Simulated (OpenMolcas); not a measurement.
**Multiconfigurational calculation for At³⁺**

System: At³⁺.
Method: state-averaged SS-CASPT2, IPEA shift 0, imaginary shift 0.1 hartree, closed shells 5d 6s correlated, active space 2 electrons in the shell 6p, basis ANO-RCC-VQZP, DKH2 scalar Hamiltonian, spin-orbit coupling by RASSI with atomic mean-field integrals (OpenMolcas).

## Input file
```
&GATEWAY
Coord
1

At 0.0 0.0 0.0
Basis=ANO-RCC-VQZP
Group=XYZ
NoMove
AngMom=0.0 0.0 0.0
AMFI
&SEWARD
&RASSCF
FileOrb=start.orb
Symmetry=1
Spin=3
nActEl=2 0 0
Inactive=21 19
Ras2=0 3
CIRoot=3 3 1
SDav=3
CIMx=300
Iter=120 100
PrWF=0.3
OrbListing=Nothing
MaxOrb=0
Atom
>>> COPY $Project.JobIph JOB001
&RASSCF
FileOrb=start.orb
Symmetry=1
Spin=1
nActEl=2 0 0
Inactive=21 19
Ras2=0 3
CIRoot=6 6 1
SDav=6
CIMx=300
Iter=120 100
PrWF=0.3
OrbListing=Nothing
MaxOrb=0
Atom
>>> COPY $Project.JobIph JOB002
&RASSI
NrOfJobIphs=2 3 6
1 2 3
1 2 3 4 5 6
IphNames
JOB001
JOB002
EJob
SpinOrbit
DIPRint=1.0
SOCoupling=1000.0
Subsets=2
MEES
Property=10
'ANGMOM' 1 'ANGMOM' 2 'ANGMOM' 3 'MLTPL  1' 1 'MLTPL  1' 2 'MLTPL  1' 3
'AMFI' 1 'AMFI' 2 'AMFI' 3 'MLTPL  2' 6
SOProperty=3
'ANGMOM' 1 'ANGMOM' 2 'ANGMOM' 3
>>> COPY JOB001 $Project.JobIph
&CASPT2
Multistate=3 1 2 3
Frozen=15 19
IPEA=0.0
Imaginary=0.1
MaxIter=60
WThr=0.0 0.3 0.05
PrWF=0.5
NoMix
>>> COPY JOB002 $Project.JobIph
&CASPT2
Multistate=6 1 2 3 4 5 6
Frozen=15 19
IPEA=0.0
Imaginary=0.1
MaxIter=60
WThr=0.0 0.3 0.05
PrWF=0.5
NoMix
```

The file start.orb holds starting orbitals from an earlier step. A driver script formed the levels outside the program, from RASSI's spin-orbit matrix and the CASPT2 energies (for multi-state variants, the effective Hamiltonian), averaged over the components of each term or state. The log and the time are those of the CASPT2 step.

Hardware: 1 CPU thread, shared host.

## Log (extracts)
```
--- CASPT2 ---
Orbital specifications:
      -----------------------

      Symmetry species                           1   2
                                                ag  au
      Frozen orbitals                           15  19
      Inactive orbitals                          6   0
      Active orbitals                            0   3
      Secondary orbitals                        45  30
      Deleted orbitals                           0   0
      Number of basis functions                 66  52
Type of calculation                        MS-CASPT2
      Fock operator                              state-specific
      IPEA shift                                 0.00
      Real shift                                 0.00
      Imaginary shift                            0.10
      The input orbitals will be transformed to quasi-canonical
Reference energy:      -22843.4531685228
      E2 (Non-variational):      -0.5153875948
      Shift correction:          -0.0002365162
      E2 (Variational):          -0.5156241110
      Total energy:          -22843.9687926338
      Residual norm:              0.0000002004
      Reference weight:           0.91704
      Contributions to the CASPT2 correlation energy
      Active & Virtual Only:         -0.0049233743
      One Inactive Excited:          -0.0981131574
      Two Inactive Excited:          -0.4123510630
Reference energy:      -22843.4531685222
      E2 (Non-variational):      -0.5153875948
      Shift correction:          -0.0002365162
      E2 (Variational):          -0.5156241109
      Total energy:          -22843.9687926332
      Residual norm:              0.0000002004
      Reference weight:           0.91704
      Contributions to the CASPT2 correlation energy
      Active & Virtual Only:         -0.0049233743
      One Inactive Excited:          -0.0981131574
      Two Inactive Excited:          -0.4123510630
::    CASPT2 Root  1     Total energy: -22843.96879263
::    CASPT2 Root  2     Total energy: -22843.96879263
::    CASPT2 Root  3     Total energy: -22843.96879263
::    MS-CASPT2 Root  1     Total energy: -22843.96879263
::    MS-CASPT2 Root  2     Total energy: -22843.96879263
::    MS-CASPT2 Root  3     Total energy: -22843.96879263
--- CASPT2 ---
Orbital specifications:
      -----------------------

      Symmetry species                           1   2
                                                ag  au
      Frozen orbitals                           15  19
      Inactive orbitals                          6   0
      Active orbitals                            0   3
      Secondary orbitals                        45  30
      Deleted orbitals                           0   0
      Number of basis functions                 66  52
Type of calculation                        MS-CASPT2
      Fock operator                              state-specific
      IPEA shift                                 0.00
      Real shift                                 0.00
      Imaginary shift                            0.10
      The input orbitals will be transformed to quasi-canonical
Reference energy:      -22843.4009817422
      E2 (Non-variational):      -0.5282932375
      Shift correction:          -0.0003176357
      E2 (Variational):          -0.5286108732
      Total energy:          -22843.9295926153
      Residual norm:              0.0000001350
      Reference weight:           0.90935
      Contributions to the CASPT2 correlation energy
      Active & Virtual Only:         -0.0156898348
      One Inactive Excited:          -0.0989614575
      Two Inactive Excited:          -0.4136419452
Reference energy:      -22843.4009817422
      E2 (Non-variational):      -0.5282932281
      Shift correction:          -0.0003176361
      E2 (Variational):          -0.5286108642
      Total energy:          -22843.9295926064
      Residual norm:              0.0000001350
      Reference weight:           0.90935
      Contributions to the CASPT2 correlation energy
      Active & Virtual Only:         -0.0156898445
      One Inactive Excited:          -0.0989614423
      Two Inactive Excited:          -0.4136419414
::    CASPT2 Root  1     Total energy: -22843.92959262
::    CASPT2 Root  2     Total energy: -22843.92959261
::    CASPT2 Root  3     Total energy: -22843.92959261
::    CASPT2 Root  4     Total energy: -22843.92959252
::    CASPT2 Root  5     Total energy: -22843.92958411
::    CASPT2 Root  6     Total energy: -22843.86577350
::    MS-CASPT2 Root  1     Total energy: -22843.92960837
::    MS-CASPT2 Root  2     Total energy: -22843.92960290
::    MS-CASPT2 Root  3     Total energy: -22843.92959261
::    MS-CASPT2 Root  4     Total energy: -22843.92959261
::    MS-CASPT2 Root  5     Total energy: -22843.92956833
::    MS-CASPT2 Root  6     Total energy: -22843.86576314
```

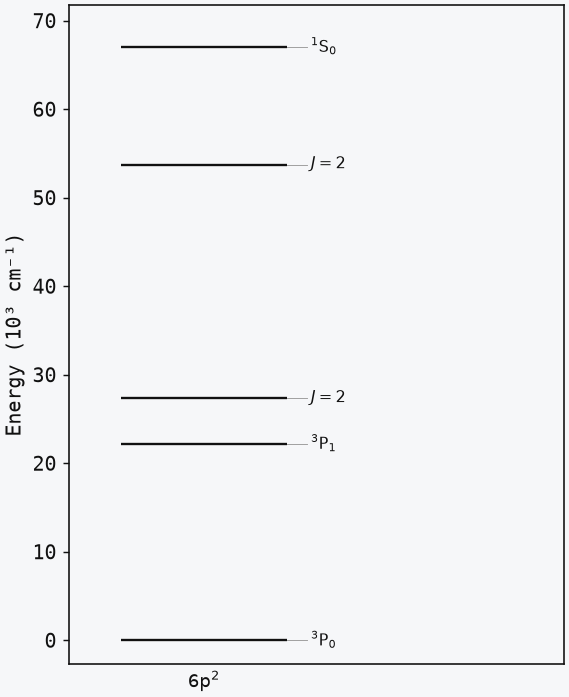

Figure 1. Level diagram of At³⁺ (astatine, Z = 85). The lowest level is 6p² ³P₀. The first excited level, 6p² ³P₁, lies at 22,200 cm⁻¹. All levels drawn have even parity, so no electric dipole line joins them. The leading LS term holds 73 % of a level on average, 81 % of the ground level. Spin-orbit coupling puts the ground level 31,600 cm⁻¹ below the lowest spin-free term.

```
Configuration                Level  E (cm⁻¹)  Landé g
          6p²                  ³P₀         0        –
          6p²                  ³P₁    22,220    1.501
          6p²  J = 2 (even, mixed)    27,310    1.244
          6p²  J = 2 (even, mixed)    53,730    1.258
          6p²                  ¹S₀    67,040        –
```

## Results in brief

- outcome: converged
- lowest level: 6p² ³P₀
- first excited level: 6p² ³P₁, 22,217 cm⁻¹
- energy of the lowest spin-free term: −22843.96879 hartree
- energy of the lowest spin-orbit level: −22844.11255 hartree
- CASPT2 correlation energy: −0.5156 hartree
- largest spread among components of a term: 1.9 cm⁻¹
- lowest reference weight: 0.905
- wall time: 4.3 s

## Remarks

The run is of multi-state type; this report uses its single-state energies. To bear in mind: spin-orbit splittings of 6p ions too small; only configurations of the active space are included.
